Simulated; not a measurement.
# Relaxation around an Al vacancy in Al₂ZnS₄

An Al vacancy in Al₂ZnS₄, a crystal with space group Fd3̄m: charge state −1, in a supercell of 55 atoms whose total spin moment was set to 2 μB. The atoms were relaxed with PBEsol.

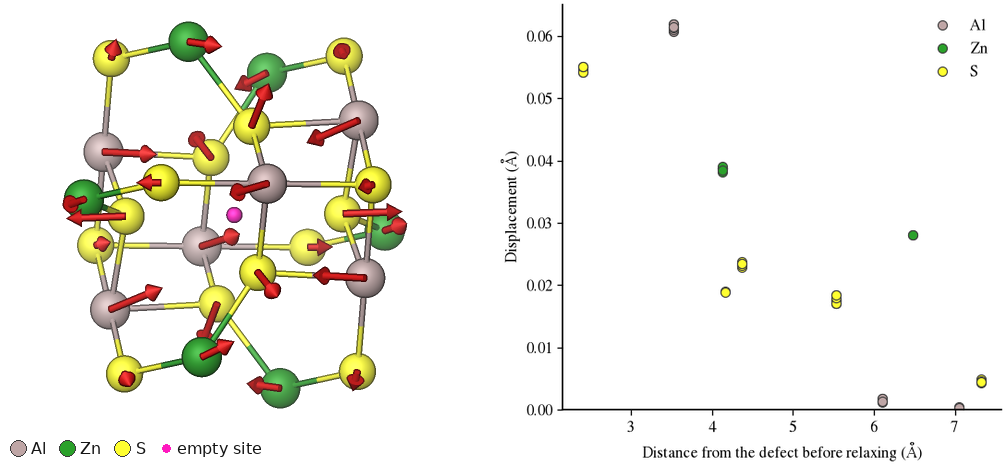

Left: the surroundings of the defect before relaxing, with arrows 24 times as long as the displacements. Right: how far each atom moves.

The nearest neighbours of the empty site are six S. Their distance from it grows from 2.41 to 2.46 Å on average. The largest displacement is 0.06 Å; beyond 5.0 Å, half the shortest distance between a defect and its periodic image, no atom moves by more than 0.03 Å.

Measured cost: 64 s on 4 threads of Arm Neoverse V1, shared host (relaxation of atoms, PBEsol, spin-polarised, Al15Zn8S32, 55 atoms, charge -1, k-mesh 1×1×1, cutoff 420 eV).
